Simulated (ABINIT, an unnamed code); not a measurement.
**Converging GW for Tellurium (P3_121, 3 atoms a cell) in ABINIT**

What does each rung of G0W0 on Tellurium (P3_121, 3 atoms a cell) cost, and what does it buy?

Program: ABINIT 10.8.3. Level of theory: PBE and many-body steps on it, plane waves. Results are calculated unless marked as measured.

The database entry behind the starting cell differs from later determinations by our own check (inner coordinate of an old entry), so it need not match the best structure at ambient conditions.

## (1) Set-up

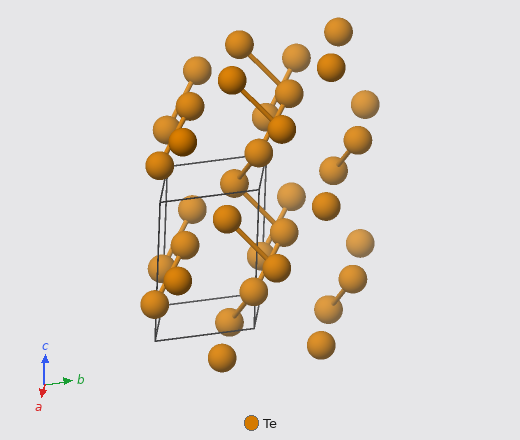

The cell as given, slightly off an axis (tellurium orange). 2×2×2 cells are drawn. Bonds to atoms that aren't drawn are left out. Some periodic images of atoms are drawn too.

The cell and positions come from the Crystallography Open Database and are kept as given unless a step says otherwise. Spin-orbit coupling is left out unless a step names it.

## (2) Empty states on the mesh, 3×3×2 mesh, 743 bands

This step: ABINIT 10.8.3; DFT, PBE, plane waves, norm-conserving pseudopotentials.

The sums over transitions need many empty states on a uniform mesh; this step solves for them.

The input, run.abi:

```
acell 3*1.0 Angstrom
rprim 
  4.454000000025 -0.000000000006 0.000000000000
  -2.227000000008 3.857277148481 0.000000000000
  0.000000000000 0.000000000000 5.924000000000
ntypat 1
znucl 52
natom 3
typat 1 1 1
xred 
  0.269000000000 0.000000000000 0.333333333333
  0.000000000000 0.269000000000 0.666666666667
  0.731000000000 0.731000000000 -0.000000000000
pp_dirpath "pseudos"
pseudos "Te.upf"
ecut 34
ngkpt 3 3 2
nshiftk 1
shiftk 0 0 0
kptopt 1
chksymbreak 0
iscf -2
irdden 1
istwfk *1
nband 743
nbdbuf 66
tolwfr 1e-09
nstep 60
prtvol 0
indata_prefix "in"
outdata_prefix "out"
tmpdata_prefix "tmp"
```

Launch:

```console
OMP_NUM_THREADS=1 mpirun -n 4 abinit run.abi > log
```

Numbers of over 12 decimals in the logs are rounded to 6 here.

Log:

```text
.Version 10.8.3 of ABINIT. v10.8.2 released Aug 2026.

 Symmetries : space group P3_1 2 1 (#152); Bravais hP (primitive hexag.)
[... echo of the input left out ...]
== DATASET  1 ==================================================================
-   mpi_nproc: 4, omp_nthreads: 1 (-1 if OMP is not activated)

--- !DatasetInfo
iteration_state: {dtset: 1, }
dimensions: {natom: 3, nkpt: 6, mband: 743, nsppol: 1, nspinor: 1, nspden: 1, mpw: 6557, }
cutoff_energies: {ecut:  34.0, pawecutdg:  -1.0, }
[...]
7.43449    7.44062    7.44062    7.48294    7.48472    7.48478    7.48699    7.50035
   7.50054    7.50535    7.50553    7.51038    7.53278    7.53308    7.54787    7.54936
   7.56156    7.57060    7.57293    7.58980    7.60078    7.61177    7.63226
 prteigrs : prtvol=0 or 1, do not print more k-points.

== END DATASET(S) ==============================================================
================================================================================

 -outvars: echo values of variables after computation  --------
            nband         743
             nkpt           6
          spgroup         152
 [... the other variables as echoed above ...]

 Calculation completed.
```

Wall time 18 min (4 MPI ranks of Arm Neoverse V1, shared host); peak memory 0.9 GiB; 71 min of CPU time.

This step gave:

* gap: 0.1739 eV
* k of the valence top: 0.3333, 0.3333, 0.5
* k of the conduction bottom: 0.3333, 0.3333, 0.5
* least direct gap: 0.1739 eV
* k points computed: 6
* lowest point of the top converged band, above the valence top: 187.6723 eV

On this mesh the gap is 0.174 eV.

The density comes from a self-consistent run that is not shown.

## (3) Screening, 3×3×2 mesh, 105 bands, screening to 95.2 eV

The RPA dielectric matrix is built and inverted for each q.

This step: RPA screening on PBE, plane waves, norm-conserving pseudopotentials.

run.abi, as its differences from that of step 2:

```diff
@@ -21,10 +21,11 @@
 chksymbreak 0
-iscf -2
-irdden 1
 istwfk *1
-nband 743
-nbdbuf 66
-tolwfr 1e-09
-nstep 60
-prtvol 0
+occopt 1
+irdwfk 1
+optdriver 3
+nband 105
+ecuteps 3.5
+inclvkb 2
+awtr 1
+symchi 1
 indata_prefix "in"
```

Log:

```text
.Version 10.8.3 of ABINIT. v10.8.2 released Aug 2026.

 Symmetries : space group P3_1 2 1 (#152); Bravais hP (primitive hexag.)
[... echo of the input left out ...]
== DATASET  1 ==================================================================
-   mpi_nproc: 4, omp_nthreads: 1 (-1 if OMP is not activated)

--- !DatasetInfo
iteration_state: {dtset: 1, }
dimensions: {natom: 3, nkpt: 6, mband: 105, nsppol: 1, nspinor: 1, nspden: 1, mpw: 6557, }
cutoff_energies: {ecut:  34.0, pawecutdg:  -1.0, }
electrons: {nelect:   4.80000000E+01, charge:   0.00000000E+00, occopt:   1.00000000E+00, tsmear:   1.00000000E-02, }

 SCREENING: Calculation of the susceptibility and dielectric matrices

 Based on a program developped by R.W. Godby, V. Olevano, G. Onida, and L. Reining.
 Incorporated in ABINIT by V. Olevano, G.-M. Rignanese, and M. Torrent.
.Using double precision arithmetic ; gwpc =  8

[... cell and pseudopotentials left out ...]
--------------------------------------------------------------------------------

 ==== K-mesh for the wavefunctions ====
 Number of points in the irreducible wedge :     6
[... list of points left out ...]
 Together with  6 symmetry operations and time-reversal symmetry
 yields    18 points in the full Brillouin Zone.

 ==== Q-mesh for the screening function ====
 Number of points in the irreducible wedge :     6
[... list of points left out ...]
 Together with  6 symmetry operations and time-reversal symmetry
 yields    18 points in the full Brillouin Zone.

 setmesh: FFT mesh size selected  =    27x   27x   45
          total number of points  =        32805

 vcoul_init : cutoff-mode = AUXILIARY_FUNCTION
 q-points for optical limit:   1
     1)      0.000010    0.000020    0.000030

- screening: taking advantage of time-reversal symmetry
- Maximum band index for partially occupied states nbvw = 24
- Remaining bands to be divided among processors   nbcw = 81
- Number of bands treated by each node ~20

 Number of electrons calculated from density =   48.0000; Expected =   48.0000
 average of density, n =  0.069887
 r_s =    1.5060
 omega_plasma =   25.5009 [eV]

 calculating chi0 at frequencies [eV] :
  1    0.000000E+00    0.000000E+00
  2    0.000000E+00    2.550086E+01

--------------------------------------------------------------------------------
  q-point number  1        q = ( 0.000000, 0.000000, 0.000000) [r.l.u.]
--------------------------------------------------------------------------------
[... chi0 elements left out ...]
 For q-point:  0.000010 0.000020 0.000030
  dielectric constant =   1.65061E+03
  dielectric constant without local fields =   2.09898E+03

  Average fulfillment of the sum rule on Im[epsilon] for q-point    1 :     56.73  [%]
[... wings left out ...]
  q-point number  2        q = ( 0.333333, 0.000000, 0.000000) [r.l.u.]
--------------------------------------------------------------------------------
[... chi0 elements left out ...]
  Average fulfillment of the sum rule on Im[epsilon] for q-point    2 :     64.73  [%]

 [... 4 further q-points ...]
```

Elapsed: 29 s, on 4 MPI ranks; peak memory 0.95 GiB.

This step gave:

```yaml
eps_infinity_with_local_fields_on_this_mesh_along_the_program_s_q_direction: 1651
the_same_without_local_fields: 2099
plasma_frequency: 25.50 eV
plane_waves_in_the_screening_matrix: 213
```

Local fields lower ε∞ by 21 %. The value itself is an artefact of the mesh, where one narrow direct gap carries too much weight.

## (4) 105 bands, 95.2 eV

The self-energy is evaluated for the states that the input lists, and the levels follow from it, in one-shot runs by the linearised quasiparticle equation.

This step: G0W0 on PBE, plane waves, norm-conserving pseudopotentials.

run.abi, as its differences from that of step 3:

```diff
@@ -24,8 +24,17 @@
 irdwfk 1
-optdriver 3
+optdriver 4
 nband 105
+gwcalctyp 0
+ecutsigx 34
+symsigma 1
+nkptgw 2
+kptgw 
+  0.3333333333 0.3333333333 0.5000000000
+  0.0000000000 0.0000000000 0.0000000000
+bdgw 
+  23 27
+  22 26
 ecuteps 3.5
-inclvkb 2
-awtr 1
-symchi 1
+irdscr 1
+ppmodel 1
 indata_prefix "in"
```

Log:

```text
.Version 10.8.3 of ABINIT. v10.8.2 released Aug 2026.

 Symmetries : space group P3_1 2 1 (#152); Bravais hP (primitive hexag.)
[... echo of the input left out ...]
== DATASET  1 ==================================================================
-   mpi_nproc: 4, omp_nthreads: 1 (-1 if OMP is not activated)

--- !DatasetInfo
iteration_state: {dtset: 1, }
dimensions: {natom: 3, nkpt: 6, mband: 105, nsppol: 1, nspinor: 1, nspden: 1, mpw: 6557, }
cutoff_energies: {ecut:  34.0, pawecutdg:  -1.0, }
electrons: {nelect:   4.80000000E+01, charge:   0.00000000E+00, occopt:   1.00000000E+00, tsmear:   1.00000000E-02, }

 SIGMA: Calculation of the GW corrections

 Based on a program developped by R.W. Godby, V. Olevano, G. Onida, and L. Reining.
 Incorporated in ABINIT by V. Olevano, G.-M. Rignanese, and M. Torrent.
.Using double precision arithmetic ; gwpc =  8

[... cell and pseudopotentials left out ...]
--------------------------------------------------------------------------------

 ==== K-mesh for the wavefunctions ====
 Number of points in the irreducible wedge :     6
[... list of points left out ...]
 Together with  6 symmetry operations and time-reversal symmetry
 yields    18 points in the full Brillouin Zone.

 ==== Q-mesh for screening function ====
 Number of points in the irreducible wedge :     6
[... list of points left out ...]
 Together with  6 symmetry operations and time-reversal symmetry
 yields    18 points in the full Brillouin Zone.

 vcoul_init : cutoff-mode = AUXILIARY_FUNCTION
 q-points for optical limit:   1
     1)      0.000010    0.000020    0.000030
 setmesh: FFT mesh size selected  =    40x   40x   60
          total number of points  =        96000

 Number of electrons calculated from density =   48.0000; Expected =   48.0000
 average of density, n =  0.069887
 r_s =    1.5060
 omega_plasma =   25.5009 [eV]

 === KS Band Gaps ===
  >>>> For spin  1
   Minimum direct gap =   0.1738 [eV], located at k-point      :   0.3333  0.3333  0.5000
   Fundamental gap    =   0.1738 [eV], Top of valence bands at :   0.3333  0.3333  0.5000
                                       Bottom of conduction at :   0.3333  0.3333  0.5000
 SIGMA fundamental parameters:
 PLASMON POLE MODEL  1
 number of plane-waves for SigmaX                 6557
 number of plane-waves for SigmaC and W            213
 number of plane-waves for wavefunctions          6557
 number of bands                                   105
 number of independent spin polarizations            1
 number of spinorial components                      1
 number of k-points in IBZ                           6
 number of q-points in IBZ                           6
 number of symmetry operations                       6
 number of k-points in BZ                           18
 number of q-points in BZ                           18
 number of frequencies for dSigma/dE                 9
 frequency step for dSigma/dE [eV]                0.25
 number of omega for Sigma on real axis              0
 max omega for Sigma on real axis  [eV]           0.00
 zcut for avoiding poles [eV]                     0.10

 EPSILON^-1 parameters (SCR file):
 dimension of the eps^-1 matrix on file            213
 dimension of the eps^-1 matrix used               213
 number of plane-waves for wavefunctions          6557
 number of bands                                   105
 number of q-points in IBZ                           6
 number of frequencies                               2
 number of real frequencies                          1
 number of imag frequencies                          1

 matrix elements of self-energy operator (all in [eV])

 Perturbative Calculation

--- !SelfEnergy_ee
iteration_state: {dtset: 1, }
kpoint     : [   0.333,    0.333,    0.500, ]
spin       : 1
KS_gap     :    0.174
QP_gap     :    0.475
Delta_QP_KS:    0.301
data: !SigmaeeData |
     Band     E0 <VxcDFT>   SigX SigC(E0)      Z dSigC/dE  Sig(E)    E-E0       E
       23   4.683 -12.381 -14.438   1.477   0.784  -0.275 -12.836  -0.455   4.229
       24   4.683 -12.381 -14.438   1.477   0.784  -0.275 -12.836  -0.455   4.229
       25   4.857 -11.885  -9.305  -2.775   0.787  -0.271 -12.038  -0.153   4.704
       26   6.003 -11.851  -9.094  -2.966   0.786  -0.272 -12.016  -0.165   5.839
       27   6.003 -11.851  -9.094  -2.966   0.786  -0.272 -12.016  -0.165   5.839

--- !SelfEnergy_ee
iteration_state: {dtset: 1, }
kpoint     : [   0.000,    0.000,    0.000, ]
spin       : 1
KS_gap     :    1.861
QP_gap     :    2.166
Delta_QP_KS:    0.306
data: !SigmaeeData |
     Band     E0 <VxcDFT>   SigX SigC(E0)      Z dSigC/dE  Sig(E)    E-E0       E
       22   3.007 -11.477 -14.257   2.168   0.775  -0.290 -11.951  -0.475   2.533
       23   3.007 -11.477 -14.257   2.168   0.775  -0.290 -11.951  -0.475   2.533
       24   3.836 -11.708 -14.430   2.050   0.779  -0.284 -12.231  -0.523   3.312
       25   5.696 -12.128  -9.580  -2.825   0.782  -0.279 -12.345  -0.218   5.479
       26   5.696 -12.128  -9.580  -2.825   0.782  -0.279 -12.345  -0.218   5.479

== END DATASET(S) ==============================================================
================================================================================

 -outvars: echo values of variables after computation  --------
           etotal      0.0000000000E+00
            nband         105
             nkpt           6
          spgroup         152
 [... the other variables as echoed above ...]

 Calculation completed.
```

The job ended after 7.5 s (4 MPI ranks; peak memory 0.76 GiB; 30 s of CPU time).

Numbers from this step:

```
G0W0 gap on the points computed              : 0.4750 eV
starting gap on the mesh                     : 0.1739 eV
k of the valence top                         : 0.3333, 0.3333, 0.5
k of the conduction bottom                   : 0.3333, 0.3333, 0.5
Z at the valence top                         : 0.784
Z at the conduction bottom                   : 0.787
least direct G0W0 gap on the computed points : 0.4750 eV
```

The gap on the mesh goes from 0.17 eV to 0.47 eV, a correction of +0.30 eV.

## (5) Screening, 3×3×2 mesh, 290 bands, screening to 176.9 eV

This step: RPA screening on PBE, plane waves, norm-conserving pseudopotentials.

run.abi, as its differences from that of step 4:

```diff
@@ -24,17 +24,8 @@
 irdwfk 1
-optdriver 4
-nband 105
-gwcalctyp 0
-ecutsigx 34
-symsigma 1
-nkptgw 2
-kptgw 
-  0.3333333333 0.3333333333 0.5000000000
-  0.0000000000 0.0000000000 0.0000000000
-bdgw 
-  23 27
-  22 26
-ecuteps 3.5
-irdscr 1
-ppmodel 1
+optdriver 3
+nband 290
+ecuteps 6.5
+inclvkb 2
+awtr 1
+symchi 1
 indata_prefix "in"
```

Log:

```text
.Version 10.8.3 of ABINIT. v10.8.2 released Aug 2026.

 Symmetries : space group P3_1 2 1 (#152); Bravais hP (primitive hexag.)
[... echo of the input left out ...]
== DATASET  1 ==================================================================
-   mpi_nproc: 4, omp_nthreads: 1 (-1 if OMP is not activated)

--- !DatasetInfo
iteration_state: {dtset: 1, }
dimensions: {natom: 3, nkpt: 6, mband: 290, nsppol: 1, nspinor: 1, nspden: 1, mpw: 6557, }
cutoff_energies: {ecut:  34.0, pawecutdg:  -1.0, }
electrons: {nelect:   4.80000000E+01, charge:   0.00000000E+00, occopt:   1.00000000E+00, tsmear:   1.00000000E-02, }

 SCREENING: Calculation of the susceptibility and dielectric matrices

 Based on a program developped by R.W. Godby, V. Olevano, G. Onida, and L. Reining.
 Incorporated in ABINIT by V. Olevano, G.-M. Rignanese, and M. Torrent.
.Using double precision arithmetic ; gwpc =  8

[... cell and pseudopotentials left out ...]
--------------------------------------------------------------------------------

 ==== K-mesh for the wavefunctions ====
 Number of points in the irreducible wedge :     6
[... list of points left out ...]
 Together with  6 symmetry operations and time-reversal symmetry
 yields    18 points in the full Brillouin Zone.

 ==== Q-mesh for the screening function ====
 Number of points in the irreducible wedge :     6
[... list of points left out ...]
 Together with  6 symmetry operations and time-reversal symmetry
 yields    18 points in the full Brillouin Zone.

 setmesh: FFT mesh size selected  =    27x   27x   45
          total number of points  =        32805

 vcoul_init : cutoff-mode = AUXILIARY_FUNCTION
 q-points for optical limit:   1
     1)      0.000010    0.000020    0.000030

- screening: taking advantage of time-reversal symmetry
- Maximum band index for partially occupied states nbvw = 24
- Remaining bands to be divided among processors   nbcw = 266
- Number of bands treated by each node ~66

 Number of electrons calculated from density =   48.0000; Expected =   48.0000
 average of density, n =  0.069887
 r_s =    1.5060
 omega_plasma =   25.5009 [eV]

 calculating chi0 at frequencies [eV] :
  1    0.000000E+00    0.000000E+00
  2    0.000000E+00    2.550086E+01

--------------------------------------------------------------------------------
  q-point number  1        q = ( 0.000000, 0.000000, 0.000000) [r.l.u.]
--------------------------------------------------------------------------------
[... chi0 elements left out ...]
 For q-point:  0.000010 0.000020 0.000030
  dielectric constant =   1.65941E+03
  dielectric constant without local fields =   2.09902E+03

  Average fulfillment of the sum rule on Im[epsilon] for q-point    1 :    104.16  [%]
[... wings left out ...]
  q-point number  2        q = ( 0.333333, 0.000000, 0.000000) [r.l.u.]
--------------------------------------------------------------------------------
[... chi0 elements left out ...]
  Average fulfillment of the sum rule on Im[epsilon] for q-point    2 :    114.90  [%]

 [... 4 further q-points ...]
```

Wall time 2.4 min (4 MPI ranks); peak memory 1.7 GiB; 9.7 min of CPU time.

Numbers from this step:

| Quantity | Value |
| --- | --- |
| ε∞ with local fields, on this mesh, along the program's q direction | 1659 |
| the same without local fields | 2099 |
| plasma frequency | 25.50 eV |
| plane waves in the screening matrix | 529 |

(Part 1 of 2 ends here.)

[Paths, hosts, dates, memory and timing lines, banners, echoed tables and standing remarks are left out of the program output.]

[Logs are printed without paths, hosts, clocks, repeated set-up lines and the standing remarks that a program may print on its own settings, such as how far it seeks lower states.]

[Runs of the session that timed out or met a known fault of the program may be left out.]

[Hosts, paths, dates, database ids (printed as entryN), source tags and the programs' standing remarks are cut or masked in the printed files.]

[G0W0 gaps are taken among the corrected bands and points alone; a level outside them can change the order at an edge.]

[Where the unnamed code stands beside ABINIT at settings called matched, ABINIT's density can come from a denser mesh and the files from another edition; pairs whose starting gaps differed by over 0.03 eV were left out, so agreement reads better than it is.]
